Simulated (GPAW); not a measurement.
# A GW chain in GPAW: CaC2 (C2/m), part 2 of 2

Wanted: ground state, empty states, screening and self-energy for CaC2 (C2/m).

GPAW 26.7.0; LDA and many-body steps on it, plane waves. Known limits of the many-body steps: not at the basis limit; coarse k mesh.

So far. Step 3 (Bands along the symmetry lines): The gap is 2.148 eV, +0.028 eV from the run before at this level. Step 4 (Empty states on the mesh, 4×4×2 mesh, 167 bands): On this mesh the gap is 2.191 eV. The earlier step found 2.120 eV, so this mesh misses an edge.

## 5. Screening and self-energy, 4×4×2 mesh, 73 bands, screening to 48 eV

G0W0 replaces the xc potential by the self-energy, built once from these orbitals. Only a window of levels is corrected, while the sums run over the empty bands that the input names.

This step: G0W0 on LDA, plane waves, PAW.

File run.py:

```python
import json
import numpy as np
from gpaw.mpi import world
from gpaw.response.g0w0 import G0W0

gw = G0W0('full.gpw',
    filename='gw',
    kpts=[0, 9, 13],
    bands=(16, 20),
    ecut=48,
    nbands=73,
    integrate_gamma='WS',
    ppa=True)
gw.calculate()
res = {mode: {k: v for k, v in r.items() if k != 'sigma_eskwn'}
       for mode, r in gw.all_results.items()}

if world.rank == 0:
    with open('result.json', 'w') as f:
        json.dump(res, f, default=lambda x: x.tolist())
```

Started as:

```console
mpirun -n 4 gpaw python run.py
```

Numbers of over 12 decimals in the logs are rounded to 6 here.

Log:

```text
Using integrator: PointIntegrator
FrequencyGridDescriptor(from 0.000+0.000j to 0.000+27.211j eV, 2 points)
Nonperiodic BCs:  [False False False]
Using integrator: PointIntegrator
FrequencyGridDescriptor(from 0.000+0.000j to 0.000+27.211j eV, 2 points)
Nonperiodic BCs:  [False False False]
  ___  _ _ _
 |   || | | |
 | | || | | |
 |__ ||_____|
 |___|

BZ k-points: Symmetries present (total): 4

  [... matrices ...]
32 k-points: 4 x 4 x 2 Monkhorst-Pack grid + [1/8,1/8,1/4]
14 k-points in the irreducible part of the Brillouin zone
       k-points in crystal coordinates                weights
   0:     0.00000000    0.00000000    0.00000000          1/32
   1:     0.00000000    0.00000000    0.50000000          1/32
   2:     0.25000000   -0.25000000    0.00000000          2/32
   3:     0.25000000   -0.25000000    0.50000000          2/32
   4:     0.25000000    0.00000000    0.00000000          4/32
   5:     0.25000000    0.00000000    0.50000000          4/32
   6:     0.25000000    0.25000000    0.00000000          2/32
   7:     0.25000000    0.25000000    0.50000000          2/32
   8:     0.50000000    0.00000000    0.00000000          2/32
   9:     0.50000000    0.00000000    0.50000000          2/32
          ...
  13:     0.50000000    0.50000000    0.50000000          1/32

Distributing spins, k-points and bands (1 x 3 x 4) over 4 processes
Number of blocks: 1

Quasi particle states:
k-points (IBZ indices): [0, 9, 13]
Band range: (16, 20)
  [... matrices ...]
Computational parameters:
Plane wave cut-off: 48 eV
Number of bands: 73
Coulomb cutoff: None
Broadening: 0.1 eV

fxc modes: GW
Kernel: RPA
Using Godby-Needs plasmon-pole approximation:
  Fitting energy: i*E0, E0 = 1.000 Hartree
Summing all q:

Calculating screened Coulomb potential
No Coulomb truncation
FrequencyGridDescriptor(from 0.000+0.000j to 0.000+27.211j eV, 2 points)
Removing empty qpoint cache files...

Calculating chi0 body with:
    Ground state adapter containing:
    Number of spins: 1
    Number of kpoints: 32
    Number of irreducible kpoints: 14
    Number of completely occupied states: 18
    Number of partially occupied states: 18
    Occupied states memory: 6.64453125 M / cpu

    Linear response parametrization:
    q_c: [0.0, 0.0, 0.0]
    Number of frequency points: 2
    Planewave cutoff: 48.0
    Number of bands: 73
    Number of planewaves: 75
    Broadening (eta): 1e-06
    comm.size: 4
    kncomm.size: 4
    blockcomm.size: 1

    Memory estimate of potentially large arrays:
        chi0_wGG: 0.171661 M / cpu
Integrating chi0 body.

Symmetries of q_c:
    Direct symmetries (Uq -> q): 4
    Indirect symmetries (TUq -> q): 0
In total 4 allowed symmetries.

  [... matrices ...]
14 groups of equivalent kpoints. 56.25% reduction.

Integral kind: response function
Integrating chi0 head and wings.

Symmetries of q_c:
    Direct symmetries (Uq -> q): 4
    Indirect symmetries (TUq -> q): 0
In total 4 allowed symmetries.

  [... matrices ...]
14 groups of equivalent kpoints. 56.25% reduction.

Integral kind: response function wings

Calculating chi0 body with:
    Ground state adapter containing:
    Number of spins: 1
    Number of kpoints: 32
    Number of irreducible kpoints: 14
    Number of completely occupied states: 18
    Number of partially occupied states: 18
    Occupied states memory: 6.64453125 M / cpu

    Linear response parametrization:
[... the further q-points ...]

Results:
f:      Occupation numbers
eps:     KS-eigenvalues [eV]
vxc:     KS vxc [eV]
exx:     Exact exchange [eV]
sigma:   Self-energies [eV]
dsigma:  Self-energy derivatives
Z:       Renormalization factors
qp:      QP-energies [eV]

k-point 0 (0): (0.000, 0.000, 0.000)                GW
band       f     eps     vxc     exx   sigma  dsigma       Z      qp
                                                                   GW
  16   1.000   1.805 -14.859 -18.717   3.563  -0.276   0.783   1.573
  17   1.000   1.962 -14.722 -17.272   2.282  -0.260   0.793   1.749
  18   0.000   5.311 -12.578  -7.046  -3.096  -0.215   0.823   7.316
  19   0.000   6.211 -13.829  -7.847  -3.179  -0.221   0.819   8.505

k-point 1 (9): (0.500, 0.000, 0.500)                GW
band       f     eps     vxc     exx   sigma  dsigma       Z      qp
                                                                   GW
  16   1.000   1.662 -14.920 -18.984   3.670  -0.275   0.784   1.352
  17   1.000   1.786 -15.033 -19.084   3.722  -0.281   0.781   1.530
  18   0.000   4.419 -11.452  -6.502  -2.917  -0.208   0.828   6.101
  19   0.000   6.543 -13.261  -7.645  -3.157  -0.225   0.816   8.550

k-point 2 (13): (0.500, 0.500, 0.500)                GW
band       f     eps     vxc     exx   sigma  dsigma       Z      qp
                                                                   GW
  16   1.000   2.122 -15.328 -19.090   3.499  -0.274   0.785   1.915
  17   1.000   2.228 -15.434 -19.239   3.614  -0.277   0.783   2.079
  18   0.000   6.680 -12.625  -6.193  -3.762  -0.203   0.831   8.899
  19   0.000   7.145 -12.383  -6.293  -3.648  -0.204   0.830   9.172
```

Run time: 48 s. Hardware: 4 MPI ranks of Arm Neoverse V1, shared host; peak memory 1.4 GiB.

Numbers from this step:

```
G0W0 gap on the points computed              : 4.023 eV
least direct G0W0 gap on the computed points : 4.572 eV
Z at the valence top                         : 0.7833
Z at the conduction bottom                   : 0.8275
starting gap on the mesh                     : 2.191 eV
k of the valence top                         : 0.5, 0.5, 0.5
k of the conduction bottom                   : 0.5, 0, 0.5
```

The gap on the mesh goes from 2.19 eV to 4.02 eV, a correction of +1.83 eV. The start differs from the 2.12 eV found before because the two sample other k points.

Limits: finite bands, cutoff and mesh; coarse k mesh. v1 is the top filled band, c1 the lowest empty one. Levels before and after the correction, in eV, zero at the valence-band top of each column:

|  | conduction bottom | valence top |
| --- | --- | --- |
| Kohn-Sham | 2.19 | 0.00 |
| G0W0 | 4.02 | 0.00 |

|  | level | energy (eV) |
| --- | --- | --- |
| Kohn-Sham | (0.5 0 0.5) v2 | -0.566 |
| Kohn-Sham | (0.5 0 0.5) v1 | -0.442 |
| Kohn-Sham | (0.5 0 0.5) c1 | 2.191 |
| Kohn-Sham | (0.5 0 0.5) c2 | 4.315 |
| Kohn-Sham | (0.5 0.5 0.5) v2 | -0.106 |
| Kohn-Sham | (0.5 0.5 0.5) v1 | 0.000 |
| Kohn-Sham | (0.5 0.5 0.5) c1 | 4.452 |
| Kohn-Sham | (0.5 0.5 0.5) c2 | 4.917 |
| G0W0 | (0.5 0 0.5) v2 | -0.726 |
| G0W0 | (0.5 0 0.5) v1 | -0.549 |
| G0W0 | (0.5 0 0.5) c1 | 4.023 |
| G0W0 | (0.5 0 0.5) c2 | 6.471 |
| G0W0 | (0.5 0.5 0.5) v2 | -0.164 |
| G0W0 | (0.5 0.5 0.5) v1 | 0.000 |
| G0W0 | (0.5 0.5 0.5) c1 | 6.820 |
| G0W0 | (0.5 0.5 0.5) c2 | 7.093 |

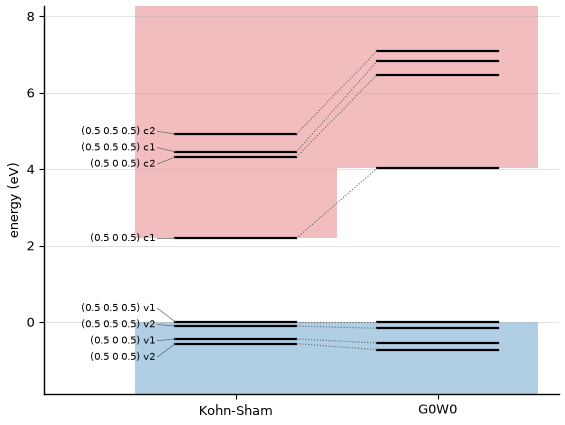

Levels before and after the correction. Shaded: valence and conduction bands.

## 6. Where the time went

Times are wall times on 4 MPI ranks of Arm Neoverse V1, shared host, good to a factor of about two.

| step | time | share | memory (GiB) |
| --- | --- | --- | --- |
| ground state | 95 s | 27 % | 0.88 |
| bands along the symmetry lines | 2 min | 34 % | 0.96 |
| empty states on the mesh | 88 s | 25 % | 1.0 |
| screening and self-energy | 48 s | 14 % | 1.4 |

## 7. Summary of results

* LDA gap: 2.12 eV, indirect
* G0W0 gap on the mesh: 4.02 eV
* G0W0 gap over the zone (rigid shift): 3.95 eV
* GW settings: 4×4×2 mesh, 73 bands, screening to 48 eV, Godby-Needs plasmon pole
* known limits: not at the basis limit; coarse k mesh

What this shows: G0W0 moves the gap on the mesh from 2.19 eV to 4.02 eV (+1.83 eV), with Z of 0.78 and 0.83 at the edges. The mesh misses the band edges by 0.07 eV in all; a rigid shift gives 3.95 eV for the zone. Only 3 of the mesh's irreducible points were corrected, so a valley elsewhere could overtake. Bands and cutoff are finite, so the gap is not at the basis limit. The miss can reach some tenths of an eV and take either sign; the mesh is an error of its own. These stock PAW sets were not made for GW. In the G0W0 run levels were corrected at 3 k points alone, so a gap called «on the mesh» is the least over those, and an edge elsewhere would be missed. A denser mesh or path gives a starting gap of 2.12 eV: the GW mesh misses a band edge, so its gaps are not the fundamental one. The 4×4×2 mesh is coarse for this cell, which bears on the long-range parts of exchange and screening.

[Paths, hosts, dates, memory and timing lines, banners, echoed tables and standing remarks are left out of the program output.]

[Logs are printed without paths, hosts, clocks, repeated set-up lines and the standing remarks that a program may print on its own settings, such as how far it seeks lower states.]

[Runs of the session that timed out or met a known fault of the program may be left out.]

[Hosts, paths, dates, database ids (printed as entryN), source tags and the programs' standing remarks are cut or masked in the printed files.]
